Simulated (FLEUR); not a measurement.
## Energy of HfH2 along an even scaling of the cell

System: HfH2 (I4/mmm, 3 atoms in the cell).
Method: Kohn-Sham DFT of a periodic cell, PBE, all-electron, no spin polarisation (FLEUR MaX-R8.1 (later development tree)).

The 7 runs differ only in the geometry, by an even scaling of the cell at fixed fractional positions. The structure derives from an entry of the Crystallography Open Database.

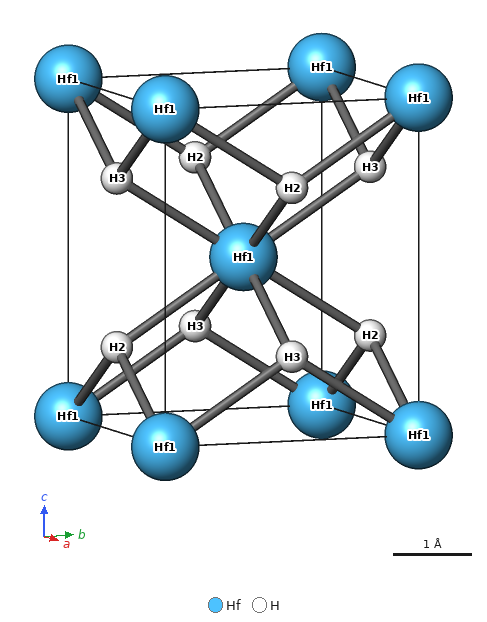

Figure 1. The structure of run 4 (ball-and-stick view of the cell 2 times as large as that of the calculation, set on its symmetry axes, seen slightly off an axis; atoms are numbered from 1 in the order of the input).

### Input of run 4
```
<?xml version="1.0" encoding="UTF-8" standalone="no"?>
<fleurInput fleurInputVersion="0.39">
   <comment>
      HfH2                                                                                                
   </comment>
   <calculationSetup>
      <cutoffs Kmax="4.46" Gmax="18.7" GmaxXC="18.7" numbands="0"/>
      <scfLoop itmax="60" minDistance="0.00001" maxIterBroyd="15" imix="Anderson" alpha="0.05" precondParam="0.0" spinf="2.0" sdNocoIR="T"/>
      <coreElectrons ctail="T" frcor="F" kcrel="0" coretail_lmax="0"/>
      <xcFunctional name="pbe" relativisticCorrections="F"/>
      <magnetism jspins="1"/>
      <soc l_soc="F" theta="0.0" phi="0.0" spav="F"/>
      <expertModes spex="0" secvar="F"/>
      <geometryOptimization l_f="T" forcealpha="1.0" forcemix="BFGS" epsdisp="0.0005" epsforce="0.0002"/>
      <ldaU l_linMix="F" mixParam="0.05" spinf="1.0"/>
   </calculationSetup>
   <cell>
      <bzIntegration valenceElectrons="28.0" mode="hist" fermiSmearingEnergy="0.00183747">
         <kPointListSelection listName="default-1"/>
         <!-- k-points included here -->
         <xi:include xmlns:xi="http://www.w3.org/2001/XInclude" href="kpts.xml"> </xi:include>
      </bzIntegration>
      <!-- symmetry operations included here -->
      <xi:include xmlns:xi="http://www.w3.org/2001/XInclude" href="sym.xml"> </xi:include>
      <bulkLattice scale="1.0">
         <bravaisMatrix>
            <row-1>   -3.2862337306793998     3.2862337306793998     4.1205478146902994</row-1>
            <row-2>    3.2862337306793998    -3.2862337306793998     4.1205478146902994</row-2>
            <row-3>    3.2862337306793998     3.2862337306793998    -4.1205478146902994</row-3>
         </bravaisMatrix>
      </bulkLattice>
   </cell>
   <atomSpecies>
      <species name="Hafnium (Hf)" element="Hf" atomicNumber="72">
         <mtSphere radius="2.36" gridPoints="803" logIncrement="0.017"/>
         <atomicCutoffs lmax="10" lnonsphr="8"/>
         <electronConfig flipSpins="F">
            <coreConfig>(1s1/2) (2s1/2) (2p1/2) (2p3/2) (3s1/2) (3p1/2) (3p3/2) (4s1/2) (3d3/2) (3d5/2) (4p1/2) (4p3/2) (4d3/2) (4d5/2)</coreConfig>
            <valenceConfig>(5s1/2) (5p1/2) (5p3/2) (6s1/2) (4f5/2) (4f7/2) (5d3/2) (5d5/2)</valenceConfig>
            <stateOccupation state="(5d3/2)" spinUp="0.400000" spinDown="0.400000"/>
            <stateOccupation state="(5d5/2)" spinUp="0.600000" spinDown="0.600000"/>
         </electronConfig>
         <energyParameters s="6" p="6" d="5" f="4"/>
         <lo type="SCLO" l="0" n="5" eDeriv="0"/>
         <lo type="SCLO" l="1" n="5" eDeriv="0"/>
         <lo type="SCLO" l="2" n="5" eDeriv="2"/>
         <lo type="SCLO" l="3" n="4" eDeriv="2"/>
      </species>
      <species name="Hydrogen (H)" element="H" atomicNumber="1">
         <mtSphere radius="1.12" gridPoints="385" logIncrement="0.021"/>
         <atomicCutoffs lmax="8" lnonsphr="6"/>
         <electronConfig flipSpins="F">
            <coreConfig></coreConfig>
            <valenceConfig>(1s1/2)</valenceConfig>
            <stateOccupation state="(1s1/2)" spinUp="0.500000" spinDown="0.500000"/>
         </electronConfig>
         <energyParameters s="1" p="2" d="3" f="4"/>
         <lo type="SCLO" l="0" n="1" eDeriv="2"/>
         <lo type="SCLO" l="1" n="2" eDeriv="2"/>
      </species>
   </atomSpecies>
   <atomGroups>
      <atomGroup species="Hafnium (Hf)">
         <relPos label="                   1">.0000000000 .0000000000 .0000000000</relPos>
         <force calculate="T" relaxXYZ="TTT"/>
      </atomGroup>
      <atomGroup species="Hydrogen (H)">
         <relPos label="                   2">1.000/4.000 -1.000/4.000 1.000/2.000</relPos>
         <relPos label="                   3">-1.000/4.000 1.000/4.000 1.000/2.000</relPos>
         <force calculate="T" relaxXYZ="TTT"/>
      </atomGroup>
   </atomGroups>
   <output dos="F" band="F" slice="F">
      <checks vchk="F" cdinf="F"/>
      <bandDOS minEnergy="-.5*Htr" maxEnergy="0.5*Htr" sigma="0.015" storeEVData="T"/>
      <vacuumDOS vacdos="F" integ="F" star="F" nstars="0" locx1="0.0" locy1="0.0" locx2="0.0" locy2="0.0" nstm="0" tworkf="0.0"/>
      <unfoldingBand unfoldBand="F" supercellX="1" supercellY="1" supercellZ="1"/>
      <plotting iplot="0" polar="F">
         <plot TwoD="T" vec1="  1.0  0.0  0.0" vec2="  0.0  1.0  0.0" vec3="  0.0  0.0  1.0" zero="  0.0  0.0  0.0" file="plot"/>
      </plotting>
      <chargeDensitySlicing numkpt="0" minEigenval="0.0" maxEigenval="0.0" nnne="0" pallst="F"/>
      <specialOutput eonly="F"/>
      <moessbauerParams electricFieldGradient="T" isomerShift="T" coreHyperfine="T" valenceHyperfine="T"/>
      <magneticCircularDichroism mcd="F" energyLo="-10.0" energyUp="0.0"/>
   </output>
  <!-- We include the file relax.xml here to enable relaxations (see documentation) -->
  <xi:include xmlns:xi="http://www.w3.org/2001/XInclude" href="relax.xml"> <xi:fallback/> </xi:include>
</fleurInput>
```

Command:
```bash
inpgen -f crystal.txt -profile fastHighL; fleur_MPI
```

Lattice vectors (Å) and fractional positions of run 4:
```
  -1.739000    1.739000    2.180500
   1.739000   -1.739000    2.180500
   1.739000    1.739000   -2.180500
Hf  0.000000  0.000000  0.000000
H   0.250000  0.750000  0.500000
H   0.750000  0.250000  0.500000
```

Run 3 has the same physical settings and fractional positions; its lattice vectors (Å) are:
```
  -1.727329    1.727329    2.165865
   1.727329   -1.727329    2.165865
   1.727329    1.727329   -2.165865
```

### Results, with one run withheld

```tsv
run	volume per atom (Å³)	free energy per atom, from the lowest run given (meV)
1	8.265	14.30
2	8.440	5.79
3	8.616	?
4	8.792	0.00
5	8.968	2.06
6	9.144	6.97
7	9.320	14.51
```

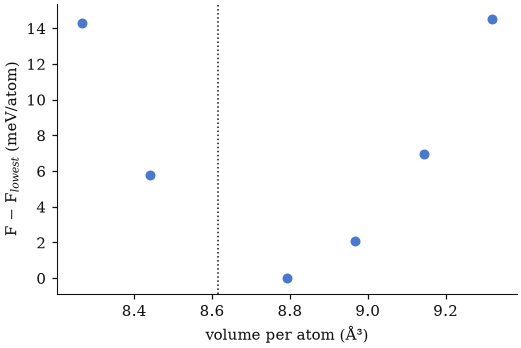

Figure 2. Free energy per atom of the runs given; the dotted line marks run 3.

What should run 3 give?

A cubic polynomial in V^(−2/3) (the Birch–Murnaghan form), fitted to the 6 runs given, misses them by at most 0.01 meV per atom. With x = V^(−2/3) − 0.23446 Å⁻², it reads F = 0.06205 − 258.83 x + 1.6292e+05 x² + 25981 x³ (meV per atom). At run 3 it gives 1.13 meV per atom, and the run itself gives 1.16. The fit has its minimum at 8.764 Å³ per atom, where V d²F/dV² gives 147 GPa. Cell shape and fractional positions are held, so this is the stiffness under even scaling; the relaxed bulk modulus wasn't computed.

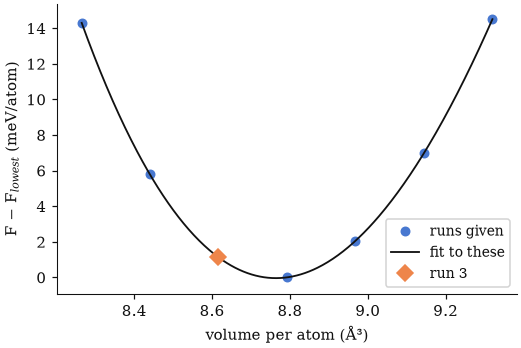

Figure 3. The fit and the withheld run.

### End of the output (run 3)
```
[...]

 Iteration:     7   Distance:       0.27456626 me/bohr^3
Nuclear radius smaller than smallest radial mesh point for atom type 2 -- skipping its core isomer shift
Nuclear radius smaller than smallest radial mesh point for atom type 2 -- skipping its isomer shift

 Iteration:     8   Distance:       0.03326709 me/bohr^3
Nuclear radius smaller than smallest radial mesh point for atom type 2 -- skipping its core isomer shift
Nuclear radius smaller than smallest radial mesh point for atom type 2 -- skipping its isomer shift

 Iteration:     9   Distance:       0.00526274 me/bohr^3
Nuclear radius smaller than smallest radial mesh point for atom type 2 -- skipping its core isomer shift
Nuclear radius smaller than smallest radial mesh point for atom type 2 -- skipping its isomer shift

 Iteration:    10   Distance:       0.00295607 me/bohr^3
Nuclear radius smaller than smallest radial mesh point for atom type 2 -- skipping its core isomer shift
Nuclear radius smaller than smallest radial mesh point for atom type 2 -- skipping its isomer shift

 Iteration:    11   Distance:       0.00021769 me/bohr^3
Nuclear radius smaller than smallest radial mesh point for atom type 2 -- skipping its core isomer shift
Nuclear radius smaller than smallest radial mesh point for atom type 2 -- skipping its isomer shift

 Iteration:    12   Distance:       0.00013798 me/bohr^3
Nuclear radius smaller than smallest radial mesh point for atom type 2 -- skipping its core isomer shift
Nuclear radius smaller than smallest radial mesh point for atom type 2 -- skipping its isomer shift

 Iteration:    13   Distance:       0.00001411 me/bohr^3
Nuclear radius smaller than smallest radial mesh point for atom type 2 -- skipping its core isomer shift
Nuclear radius smaller than smallest radial mesh point for atom type 2 -- skipping its isomer shift

 Iteration:    14   Distance:       0.00000713 me/bohr^3

 ********************************************************************
 Run finished successfully
 Stop message:
   all done
 ********************************************************************
```

Notes: Spin–orbit coupling is left out, which matters for Hf.

Wall time of the runs with 3 atoms in the input: PBE equation of state (6 runs), 48 to 64 s each; PBE single point, 1.9 min. They ran on one thread of Arm Neoverse V2. This isn't a like-for-like benchmark. The hosts were shared, so the times are rough.
